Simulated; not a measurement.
# Geometry relaxation, with input and output: P₁₂N (part 1 of 2)

P₁₂N (slab, 13 atoms in the cell), computed with DFT PBE+D3(BJ), scalar-relativistic, plane waves, PAW, no spin polarisation.

The structure derives from an entry of the Crystallography Open Database. The input holds or restrains some coordinates. Forces given for the steps count only the free coordinates. It belongs to a series of runs on one base structure; here: N over the place (0/4, 1/4) of the surface cell, its height relaxed. Figures and captions count atoms from 1; the log counts them from 0 in places.

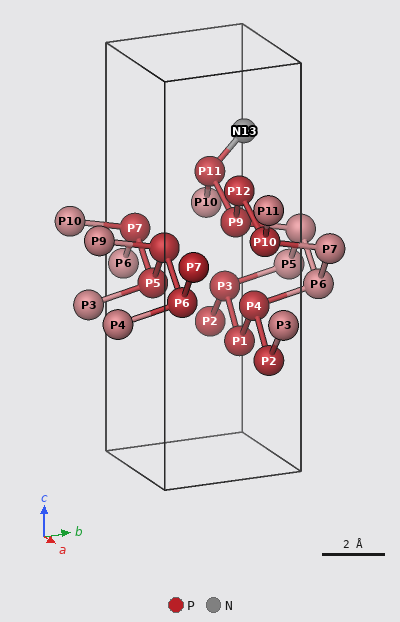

**Figure 1.** The starting structure (ball-and-stick view of the cell of the calculation, with the vacuum cut short, seen slightly off an axis; neighbours outside the cell are drawn fainter; atoms are numbered from 1 in the order of the input). An atom can appear more than once, as a periodic image.

### The input
```yaml
crystal:
  lattice:
    - [6.6450484625, 0.0, 0.0]
    - [-1.6612621156, 5.0957603527, 0.0]
    - [0.0, 0.0, 24.6510754838]
  atoms:
    - { symbol: P, position: [0.4468098299, 0.7872393196, 0.344812542] }
    - { symbol: P, position: [0.9468098299, 0.7872393196, 0.344812542] }
    - { symbol: P, position: [0.1968098299, 0.7872393196, 0.4050213962] }
    - { symbol: P, position: [0.6968098299, 0.7872393196, 0.4050213962] }
    - { symbol: P, position: [0.3031901701, 0.2127606804, 0.4293293915] }
    - { symbol: P, position: [0.8031901701, 0.2127606804, 0.4293293915] }
    - { symbol: P, position: [0.0479243632, 0.1918002927, 0.4898410888] }
    - { symbol: P, position: [0.5479243632, 0.1918002927, 0.4898410888] }
    - { symbol: P, position: [0.4397086399, 0.7619895406, 0.5041806547] }
    - { symbol: P, position: [0.9397086399, 0.7619895406, 0.5041806547] }
    - { symbol: P, position: [0.1711707016, 0.6886724762, 0.559965079] }
    - { symbol: P, position: [0.6711707016, 0.6886724762, 0.559965079] }
    - { symbol: "N", position: [0.1711707016, 0.9386724762, 0.607833173] }
basis:
  ecutwfc: 420
kpoints:
  mp_grid: { grid: [5, 6, 1] }
hamiltonian:
  xc: pbe
  dispersion: d3bj
scf:
  occupations: { method: gaussian, width: 0.1 }
output:
  forces: true
  eigenvalues: true
  write_density: true
  write_potential: true
  elf: true
  volumetric_format: npy
relax:
  adjacent_minimum: "off"
  f_tol: 0.02
  max_steps: 25
  constraints:
    - { sites: [0, 1, 2, 3, 4, 5, 6, 7, 8, 9, 10, 11] }
    - { site: 12, fix: xy }
efield:
  axis: 3
  dipole_correction: true
  ramp_width: 0.04
```

Hardware: 2 threads of Arm Neoverse V2, 24 GiB of memory available, shared host.

Command:
```bash
dft run input.yaml --threads 2 --pin off --max-ram 5120MiB --backend cpu --events-out ev --progress --plain --runs-dir out
```

### What the program printed
```
Engine: dft, aarch64-unknown-linux-gnu
Pseudopotentials: kind: paw
Pseudopotential: P, paw, valence charge 5, recommended cutoff 420 eV (normal), P.paw
Pseudopotential: N, paw, valence charge 5, recommended cutoff 420 eV (normal), N.paw
Functional definition: PBE
  parameter kappa = 0.804
  parameter beta = 0.06672455060314922
  exchange = pbe_x(kappa = kappa, mu = beta*pi^2/3)
  correlation = pbe_c(beta = beta)
Crystal: 13 atoms, lattice volume = 834.724 Å³
Basis set: ecut = 420 eV, 16253 PW (Γ), exchange–correlation on 90×72×360 points (8 copies of the dense FFT grid, shifted against one another)
Bands: 46, of which v1, the nominal top of the filled ones, is band 33 counted from 1 (32 counted from 0)
Symmetry: 1 space group operations
Space group: P1 (ITA 1), of the structure as read, at distance tolerance 9.4e-5 Å
k-points: 16 of 30 (time reversal used)
Non-local potential: P, projectors of the file, l = 0: 2, l = 1: 2, l = 2: 2
Non-local potential: N, projectors of the file, l = 0: 2, l = 1: 2, l = 2: 1
PAW form: soft (Blöchl's): semilocal exchange-correlation on the pseudo side does not see the compensation charge
PAW one-centre angular grid: P, 110 points (default); XC on 64 Gauss nodes
PAW one-centre angular grid: N, 110 points (default); XC on 64 Gauss nodes
Initial density: superposition of atomic densities (neutral atoms: chi_scale 0, normalization atom), corrected by the library's trained network
Initial wavefunctions: pseudopotential atomic-orbital guess
Functional: x = pbe(κ = 0.804, μ = 0.2195149727645171), c = pbe(β = 0.06672455060314922)
SCF iter   1: F=—  HF=-9449.126350 eV  |F-HF|=—  |Δ(HF+E_count)|=         —  Δρ=7.43e-3  dr2=4.73e-1  ethr=1.77e-3  p=-0.172 e·Å  D=-3.72e-2 V/Å  ΔV_dip=0.92 eV  dr2_dipole=4.30e-2  V_vac-E_F(+/−)=6.49/5.58 eV  ⟨swp⟩=11.6  Hψ=4911  notcnv=0  defer=5
efield: sawtooth ramp at fractional position 0.9563 (placed from the atoms, in the widest stretch of the axis that holds none; the zero of the levels goes with the place), width 0.0400; the density the first Hamiltonian is built on has a dipole p = -0.172 e·Å; the dipole correction subtracts the counter field D = -3.72e-2 V/Å, which shifts the + side's vacuum level by +0.92 eV against the − side's; the planar-averaged density in the ramp window peaks in size at 7.2e-7 e/Å³
preconditioner: auto → LDOS  [metal: Δε(μ)=0.006 eV  Ē_g=8.526 eV  σ=0.100 eV  W_gap=0.03  n_scr=74 (ndim 8)  ℏωp=10.4 eV  f_vac=0.636  D(μ)=10.72/eV (n_scr^D=52)  β→1.0]
SCF iter   2: F=—  HF=-9449.103043 eV  |F-HF|=—  |Δ(HF+E_count)|=   2.33e-2  Δρ=7.28e-3  dr2=1.73e-1  ethr=7.27e-4  p=-0.187 e·Å  D=-4.05e-2 V/Å  ΔV_dip=1.00 eV  dr2_dipole=3.12e-4  V_vac-E_F(+/−)=6.31/5.31 eV  ⟨swp⟩=3.0  Hψ=1485  notcnv=0  defer=84
SCF iter   3: F=—  HF=-9449.080583 eV  |F-HF|=—  |Δ(HF+E_count)|=   2.25e-2  Δρ=1.36e-3  dr2=1.15e-2  ethr=2.66e-4  p=-0.181 e·Å  D=-3.92e-2 V/Å  ΔV_dip=0.97 eV  dr2_dipole=3.75e-4  V_vac-E_F(+/−)=6.33/5.36 eV  ⟨swp⟩=2.9  Hψ=1175  notcnv=0  defer=84
SCF iter   4: F=—  HF=-9449.079747 eV  |F-HF|=—  |Δ(HF+E_count)|=   8.36e-4  Δρ=4.00e-4  dr2=2.26e-3  ethr=1.77e-5  p=-0.181 e·Å  D=-3.93e-2 V/Å  ΔV_dip=0.97 eV  dr2_dipole=3.39e-5  V_vac-E_F(+/−)=6.31/5.34 eV  ⟨swp⟩=2.7  Hψ=978  notcnv=0  defer=84
SCF iter   5: F=—  HF=-9449.079611 eV  |F-HF|=—  |Δ(HF+E_count)|=   1.36e-4  Δρ=2.54e-4  dr2=7.68e-4  ethr=3.48e-6  p=-0.181 e·Å  D=-3.93e-2 V/Å  ΔV_dip=0.97 eV  dr2_dipole=5.28e-6  V_vac-E_F(+/−)=6.29/5.32 eV  ⟨swp⟩=1.9  Hψ=996  notcnv=0  defer=13
SCF iter   6: F=—  HF=-9449.079613 eV  |F-HF|=—  |Δ(HF+E_count)|=   1.59e-6  Δρ=1.31e-4  dr2=1.81e-4  ethr=1.18e-6  p=-0.181 e·Å  D=-3.92e-2 V/Å  ΔV_dip=0.97 eV  dr2_dipole=4.11e-7  V_vac-E_F(+/−)=6.28/5.31 eV  ⟨swp⟩=2.0  Hψ=997  notcnv=0  defer=13
SCF iter   7: F=—  HF=-9449.079699 eV  |F-HF|=—  |Δ(HF+E_count)|=   8.65e-5  Δρ=5.56e-5  dr2=3.44e-5  ethr=2.78e-7  p=-0.180 e·Å  D=-3.91e-2 V/Å  ΔV_dip=0.96 eV  dr2_dipole=1.07e-8  V_vac-E_F(+/−)=6.28/5.32 eV  ⟨swp⟩=2.2  Hψ=923  notcnv=0  defer=13
SCF iter   8: F=-9449.079711 eV  HF=-9449.079707 eV  |F-HF|=4.33e-6  |Δ(HF+E_count)|=   7.31e-6  Δρ=1.96e-5  dr2=3.35e-6  ethr=1.54e-8  p=-0.180 e·Å  D=-3.90e-2 V/Å  ΔV_dip=0.96 eV  dr2_dipole=9.52e-9  V_vac-E_F(+/−)=6.28/5.32 eV  ⟨swp⟩=22.8  Hψ=8600  notcnv=0
SCF 1 converged in 8 iterations: F = -9449.079711 eV  dr2 = 3.35e-6
  Residual-converged pass: ⟨swp⟩=1.0  Hψ=800  notcnv=0  max |occ|·‖R‖ = 7.0e-9 eV (tolerance 1.0e-8 eV)  dr2=3.35e-6  dr2_onsite=4.77e-8  max |Δocc| = 2.9e-10
  greatest PAW one-centre occupation: 0.838 electrons in one spin orbital (limit 2), on the N atom at site 12 (counted from 0), in its partial waves of l = 0
relax step   1: F+E_penalty+E_count = -9449.07971085 eV  Δ(F+E_penalty+E_count) = +0.000e0 eV  max|allowed force component| = 2.961e0 eV/Å  Δτ_max = 0.0000 Å  (8 SCF iters, dr2 threshold 1.00e-5 eV, accepted)
Initial density: handed on by an earlier stage of this run
Initial wavefunctions: those handed on with the density
iter 1 solved again at ethr=2.46e-3 eV; its pass at ethr=3.10e-3 eV (dr2=1.60e0 eV) is discarded
SCF iter   1: F=—  HF=-9449.535292 eV  |F-HF|=—  |Δ(HF+E_count)|=         —  Δρ=9.73e-3  dr2=1.84e0  ethr=2.46e-3  p=-0.180 e·Å  D=-3.90e-2 V/Å  ΔV_dip=0.96 eV  dr2_dipole=2.74e-1  V_vac-E_F(+/−)=6.36/5.40 eV  ⟨swp⟩=1.0  Hψ=2591  notcnv=0  defer=100
efield: sawtooth ramp at fractional position 0.9563 (handed on by an earlier solve), width 0.0400; the density the first Hamiltonian is built on has a dipole p = -0.180 e·Å; the dipole correction subtracts the counter field D = -3.90e-2 V/Å, which shifts the + side's vacuum level by +0.96 eV against the − side's; the planar-averaged density in the ramp window peaks in size at 1.2e-7 e/Å³
preconditioner: auto → LDOS  [metal: Δε(μ)=0.014 eV  Ē_g=8.586 eV  σ=0.100 eV  W_gap=0.08  n_scr=74 (ndim 8)  ℏωp=10.4 eV  f_vac=0.637  D(μ)=13.23/eV (n_scr^D=70)  β→1.0]
SCF iter   2: F=—  HF=-9449.406016 eV  |F-HF|=—  |Δ(HF+E_count)|=   1.29e-1  Δρ=3.84e-3  dr2=6.62e-2  ethr=2.46e-3  p=-0.162 e·Å  D=-3.52e-2 V/Å  ΔV_dip=0.87 eV  dr2_dipole=5.17e-4  V_vac-E_F(+/−)=6.19/5.32 eV  ⟨swp⟩=2.0  Hψ=742  notcnv=0  defer=100
SCF iter   3: F=—  HF=-9449.444343 eV  |F-HF|=—  |Δ(HF+E_count)|=   3.83e-2  Δρ=2.66e-3  dr2=1.27e-1  ethr=1.02e-4  p=-0.163 e·Å  D=-3.52e-2 V/Å  ΔV_dip=0.87 eV  dr2_dipole=1.29e-2  V_vac-E_F(+/−)=6.20/5.33 eV  ⟨swp⟩=2.8  Hψ=1405  notcnv=0  defer=100
SCF iter   4: F=—  HF=-9449.439859 eV  |F-HF|=—  |Δ(HF+E_count)|=   4.48e-3  Δρ=1.19e-3  dr2=1.98e-2  ethr=1.02e-4  p=-0.158 e·Å  D=-3.42e-2 V/Å  ΔV_dip=0.84 eV  dr2_dipole=7.11e-4  V_vac-E_F(+/−)=6.16/5.32 eV  ⟨swp⟩=1.6  Hψ=646  notcnv=0  defer=100
SCF iter   5: F=—  HF=-9449.440367 eV  |F-HF|=—  |Δ(HF+E_count)|=   5.08e-4  Δρ=3.32e-4  dr2=1.71e-3  ethr=3.05e-5  p=-0.154 e·Å  D=-3.33e-2 V/Å  ΔV_dip=0.82 eV  dr2_dipole=4.18e-5  V_vac-E_F(+/−)=6.14/5.32 eV  ⟨swp⟩=2.1  Hψ=737  notcnv=0  defer=100
SCF iter   6: F=—  HF=-9449.440421 eV  |F-HF|=—  |Δ(HF+E_count)|=   5.47e-5  Δρ=1.77e-4  dr2=6.54e-4  ethr=2.62e-6  p=-0.154 e·Å  D=-3.34e-2 V/Å  ΔV_dip=0.82 eV  dr2_dipole=6.22e-5  V_vac-E_F(+/−)=6.14/5.32 eV  ⟨swp⟩=2.4  Hψ=976  notcnv=0  defer=100
SCF iter   7: F=—  HF=-9449.440421 eV  |F-HF|=—  |Δ(HF+E_count)|=   2.94e-7  Δρ=1.14e-4  dr2=1.65e-4  ethr=1.01e-6  p=-0.155 e·Å  D=-3.37e-2 V/Å  ΔV_dip=0.83 eV  dr2_dipole=7.50e-6  V_vac-E_F(+/−)=6.15/5.32 eV  ⟨swp⟩=2.6  Hψ=1173  notcnv=0  defer=100
SCF iter   8: F=-9449.440407 eV  HF=-9449.440413 eV  |F-HF|=6.76e-6  |Δ(HF+E_count)|=   7.73e-6  Δρ=3.79e-5  dr2=1.60e-5  ethr=1.54e-7  p=-0.156 e·Å  D=-3.38e-2 V/Å  ΔV_dip=0.83 eV  dr2_dipole=7.41e-8  V_vac-E_F(+/−)=6.15/5.32 eV  ⟨swp⟩=23.8  Hψ=8863  notcnv=0
SCF 2 converged in 8 iterations: F = -9449.440407 eV  dr2 = 1.60e-5
  greatest PAW one-centre occupation: 0.837 electrons in one spin orbital (limit 2), on the N atom at site 12 (counted from 0), in its partial waves of l = 0
relax step   2: F+E_penalty+E_count = -9449.44040672 eV  Δ(F+E_penalty+E_count) = -3.607e-1 eV  max|allowed force component| = 1.938e0 eV/Å  Δτ_max = 0.1451 Å  (8 SCF iters, dr2 threshold 1.00e-4 eV, accepted)
iter 1 solved again at ethr=2.78e-3 eV; its pass at ethr=3.10e-3 eV (dr2=1.81e0 eV) is discarded
SCF iter   1: F=—  HF=-9449.805298 eV  |F-HF|=—  |Δ(HF+E_count)|=         —  Δρ=1.20e-2  dr2=2.25e0  ethr=2.78e-3  p=-0.156 e·Å  D=-3.38e-2 V/Å  ΔV_dip=0.83 eV  dr2_dipole=2.60e-1  V_vac-E_F(+/−)=6.25/5.41 eV  ⟨swp⟩=1.0  Hψ=2673  notcnv=0  defer=99
efield: sawtooth ramp at fractional position 0.9563 (handed on by an earlier solve), width 0.0400; the density the first Hamiltonian is built on has a dipole p = -0.156 e·Å; the dipole correction subtracts the counter field D = -3.38e-2 V/Å, which shifts the + side's vacuum level by +0.83 eV against the − side's; the planar-averaged density in the ramp window peaks in size at 1.7e-7 e/Å³
preconditioner: auto → LDOS  [metal: Δε(μ)=0.026 eV  Ē_g=8.659 eV  σ=0.100 eV  W_gap=0.15  n_scr=74 (ndim 8)  ℏωp=10.4 eV  f_vac=0.640  D(μ)=12.33/eV (n_scr^D=66)  β→1.0]
SCF iter   2: F=—  HF=-9449.598115 eV  |F-HF|=—  |Δ(HF+E_count)|=   2.07e-1  Δρ=5.11e-3  dr2=1.25e-1  ethr=2.78e-3  p=-0.117 e·Å  D=-2.53e-2 V/Å  ΔV_dip=0.62 eV  dr2_dipole=7.66e-4  V_vac-E_F(+/−)=5.95/5.33 eV  ⟨swp⟩=2.1  Hψ=971  notcnv=0  defer=99
SCF iter   3: F=—  HF=-9449.636566 eV  |F-HF|=—  |Δ(HF+E_count)|=   3.85e-2  Δρ=2.92e-3  dr2=1.45e-1  ethr=1.92e-4  p=-0.123 e·Å  D=-2.66e-2 V/Å  ΔV_dip=0.66 eV  dr2_dipole=1.13e-2  V_vac-E_F(+/−)=6.00/5.34 eV  ⟨swp⟩=2.8  Hψ=1342  notcnv=0  defer=99
SCF iter   4: F=—  HF=-9449.630806 eV  |F-HF|=—  |Δ(HF+E_count)|=   5.76e-3  Δρ=1.34e-3  dr2=2.64e-2  ethr=1.92e-4  p=-0.114 e·Å  D=-2.47e-2 V/Å  ΔV_dip=0.61 eV  dr2_dipole=1.21e-3  V_vac-E_F(+/−)=5.94/5.33 eV  ⟨swp⟩=1.9  Hψ=721  notcnv=0  defer=99
SCF iter   5: F=—  HF=-9449.630754 eV  |F-HF|=—  |Δ(HF+E_count)|=   5.22e-5  Δρ=4.39e-4  dr2=2.55e-3  ethr=4.06e-5  p=-0.111 e·Å  D=-2.41e-2 V/Å  ΔV_dip=0.59 eV  dr2_dipole=2.82e-5  V_vac-E_F(+/−)=5.92/5.32 eV  ⟨swp⟩=2.3  Hψ=1062  notcnv=0  defer=99
SCF iter   6: F=—  HF=-9449.630769 eV  |F-HF|=—  |Δ(HF+E_count)|=   1.47e-5  Δρ=2.16e-4  dr2=1.18e-3  ethr=3.92e-6  p=-0.112 e·Å  D=-2.43e-2 V/Å  ΔV_dip=0.60 eV  dr2_dipole=6.20e-5  V_vac-E_F(+/−)=5.92/5.32 eV  ⟨swp⟩=2.2  Hψ=1055  notcnv=0  defer=99
SCF iter   7: F=—  HF=-9449.630704 eV  |F-HF|=—  |Δ(HF+E_count)|=   6.46e-5  Δρ=1.29e-4  dr2=2.41e-4  ethr=1.81e-6  p=-0.113 e·Å  D=-2.45e-2 V/Å  ΔV_dip=0.60 eV  dr2_dipole=2.72e-7  V_vac-E_F(+/−)=5.93/5.33 eV  ⟨swp⟩=2.5  Hψ=1039  notcnv=0  defer=99
SCF iter   8: F=-9449.630670 eV  HF=-9449.630688 eV  |F-HF|=1.79e-5  |Δ(HF+E_count)|=   1.63e-5  Δρ=4.86e-5  dr2=3.65e-5  ethr=1.54e-7  p=-0.114 e·Å  D=-2.46e-2 V/Å  ΔV_dip=0.61 eV  dr2_dipole=1.81e-7  V_vac-E_F(+/−)=5.93/5.33 eV  ⟨swp⟩=24.3  Hψ=9599  notcnv=0
SCF 3 converged in 8 iterations: F = -9449.630670 eV  dr2 = 3.65e-5
relax step   3: F+E_penalty+E_count = -9449.63067011 eV  Δ(F+E_penalty+E_count) = -1.903e-1 eV  max|allowed force component| = 8.649e-2 eV/Å  Δτ_max = 0.1950 Å  (8 SCF iters, dr2 threshold 1.00e-4 eV, accepted)
SCF iter   1: F=—  HF=-9449.631279 eV  |F-HF|=—  |Δ(HF+E_count)|=         —  Δρ=4.89e-4  dr2=3.09e-3  ethr=5.12e-5  p=-0.114 e·Å  D=-2.46e-2 V/Å  ΔV_dip=0.61 eV  dr2_dipole=3.16e-4  V_vac-E_F(+/−)=5.93/5.32 eV  ⟨swp⟩=1.1  Hψ=994  notcnv=0
efield: sawtooth ramp at fractional position 0.9563 (handed on by an earlier solve), width 0.0400; the density the first Hamiltonian is built on has a dipole p = -0.114 e·Å; the dipole correction subtracts the counter field D = -2.46e-2 V/Å, which shifts the + side's vacuum level by +0.61 eV against the − side's; the planar-averaged density in the ramp window peaks in size at 1.4e-7 e/Å³
preconditioner: auto → LDOS  [metal: Δε(μ)=0.015 eV  Ē_g=8.620 eV  σ=0.100 eV  W_gap=0.09  n_scr=74 (ndim 8)  ℏωp=10.4 eV  f_vac=0.640  D(μ)=11.67/eV (n_scr^D=58)  β→1.0]
SCF iter   2: F=—  HF=-9449.630875 eV  |F-HF|=—  |Δ(HF+E_count)|=   4.04e-4  Δρ=2.24e-4  dr2=4.77e-4  ethr=4.75e-6  p=-0.115 e·Å  D=-2.50e-2 V/Å  ΔV_dip=0.62 eV  dr2_dipole=3.72e-5  V_vac-E_F(+/−)=5.94/5.32 eV  ⟨swp⟩=2.0  Hψ=1090  notcnv=0
SCF iter   3: F=—  HF=-9449.630999 eV  |F-HF|=—  |Δ(HF+E_count)|=   1.24e-4  Δρ=1.39e-4  dr2=2.56e-4  ethr=7.34e-7  p=-0.115 e·Å  D=-2.49e-2 V/Å  ΔV_dip=0.61 eV  dr2_dipole=1.06e-5  V_vac-E_F(+/−)=5.94/5.33 eV  ⟨swp⟩=2.1  Hψ=1173  notcnv=0
SCF iter   4: F=—  HF=-9449.630990 eV  |F-HF|=—  |Δ(HF+E_count)|=   8.35e-6  Δρ=5.08e-5  dr2=4.33e-5  ethr=3.94e-7  p=-0.115 e·Å  D=-2.50e-2 V/Å  ΔV_dip=0.62 eV  dr2_dipole=2.15e-6  V_vac-E_F(+/−)=5.94/5.33 eV  ⟨swp⟩=2.6  Hψ=1162  notcnv=0
SCF iter   5: F=—  HF=-9449.631013 eV  |F-HF|=—  |Δ(HF+E_count)|=   2.22e-5  Δρ=2.42e-5  dr2=9.41e-6  ethr=6.67e-8  p=-0.115 e·Å  D=-2.50e-2 V/Å  ΔV_dip=0.62 eV  dr2_dipole=1.50e-7  V_vac-E_F(+/−)=5.94/5.33 eV  ⟨swp⟩=2.3  Hψ=966  notcnv=0
SCF iter   6: F=—  HF=-9449.631020 eV  |F-HF|=—  |Δ(HF+E_count)|=   7.14e-6  Δρ=8.48e-6  dr2=1.33e-6  ethr=1.45e-8  p=-0.115 e·Å  D=-2.50e-2 V/Å  ΔV_dip=0.62 eV  dr2_dipole=2.66e-8  V_vac-E_F(+/−)=5.94/5.33 eV  ⟨swp⟩=2.6  Hψ=949  notcnv=0
SCF iter   7: F=-9449.631020 eV  HF=-9449.631020 eV  |F-HF|=3.82e-8  |Δ(HF+E_count)|=   3.68e-7  Δρ=5.12e-6  dr2=4.27e-7  ethr=7.19e-10  p=-0.115 e·Å  D=-2.50e-2 V/Å  ΔV_dip=0.62 eV  dr2_dipole=1.07e-10  V_vac-E_F(+/−)=5.94/5.33 eV  ⟨swp⟩=19.0  Hψ=7017  notcnv=0
SCF 4 converged in 7 iterations: F = -9449.631020 eV  dr2 = 4.27e-7
relax step   4: F+E_penalty+E_count = -9449.63102021 eV  Δ(F+E_penalty+E_count) = -3.501e-4 eV  max|allowed force component| = 2.825e-4 eV/Å  Δτ_max = 0.0075 Å  (7 SCF iters, dr2 threshold 4.68e-7 eV, accepted)
iter 1 solved again at ethr=6.66e-10 eV; its pass at ethr=3.10e-3 eV (dr2=4.33e-7 eV) is discarded
SCF iter   1: F=—  HF=-9449.631014 eV  |F-HF|=—  |Δ(HF+E_count)|=         —  Δρ=5.17e-6  dr2=4.32e-7  ethr=6.66e-10  p=-0.115 e·Å  D=-2.50e-2 V/Å  ΔV_dip=0.62 eV  dr2_dipole=3.88e-11  V_vac-E_F(+/−)=5.94/5.33 eV  ⟨swp⟩=1.0  Hψ=1856  notcnv=0
efield: sawtooth ramp at fractional position 0.9563 (handed on by an earlier solve), width 0.0400; the density the first Hamiltonian is built on has a dipole p = -0.115 e·Å; the dipole correction subtracts the counter field D = -2.50e-2 V/Å, which shifts the + side's vacuum level by +0.62 eV against the − side's; the planar-averaged density in the ramp window peaks in size at 1.0e-7 e/Å³
preconditioner: auto → LDOS  [metal: Δε(μ)=0.017 eV  Ē_g=8.621 eV  σ=0.100 eV  W_gap=0.10  n_scr=74 (ndim 8)  ℏωp=10.4 eV  f_vac=0.640  D(μ)=11.71/eV (n_scr^D=58)  β→1.0]
SCF iter   2: F=—  HF=-9449.631020 eV  |F-HF|=—  |Δ(HF+E_count)|=   5.87e-6  Δρ=3.88e-6  dr2=2.00e-7  ethr=6.64e-10  p=-0.115 e·Å  D=-2.50e-2 V/Å  ΔV_dip=0.62 eV  dr2_dipole=1.42e-10  V_vac-E_F(+/−)=5.94/5.33 eV  ⟨swp⟩=2.7  Hψ=1170  notcnv=0
SCF iter   3: F=—  HF=-9449.631020 eV  |F-HF|=—  |Δ(HF+E_count)|=   1.64e-7  Δρ=3.05e-6  dr2=1.47e-7  ethr=1.54e-10  p=-0.115 e·Å  D=-2.50e-2 V/Å  ΔV_dip=0.62 eV  dr2_dipole=1.90e-10  V_vac-E_F(+/−)=5.94/5.33 eV  ⟨swp⟩=11.0  Hψ=5509  notcnv=0
SCF iter   4: F=-9449.631020 eV  HF=-9449.631020 eV  |F-HF|=1.15e-7  |Δ(HF+E_count)|=   1.08e-7  Δρ=1.27e-6  dr2=2.38e-8  ethr=1.54e-10  p=-0.115 e·Å  D=-2.50e-2 V/Å  ΔV_dip=0.62 eV  dr2_dipole=1.22e-9  V_vac-E_F(+/−)=5.94/5.33 eV  ⟨swp⟩=9.2  Hψ=5881  notcnv=0
SCF 5 converged in 4 iterations: F = -9449.631020 eV  dr2 = 2.38e-8
relax step   5: F+E_penalty+E_count = -9449.63102047 eV  Δ(F+E_penalty+E_count) = -2.534e-7 eV  max|allowed force component| = 2.422e-4 eV/Å  Δτ_max = 0.0000 Å  (4 SCF iters, accepted)
```

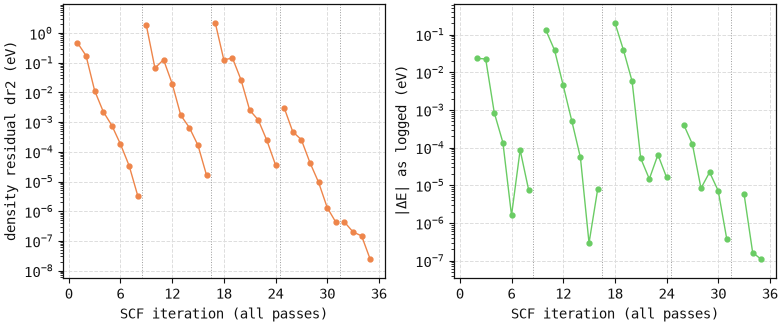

**Figure 2.** Convergence of the self-consistent field: density residual dr2 and size of the energy change against the SCF iteration. The dotted lines part the SCF passes of the relaxation: geometry steps, rejected trials and re-solves on a re-selected basis. The 5 passes take 4 to 8 iterations each, 35 in all.

Time and hardware: the PBE+D3(BJ) relaxation behind this (13 atoms in its input) took 3.1 min of wall time on 2 threads of Arm Neoverse V2. The machine was shared, so the time is rough. The program was a development build.
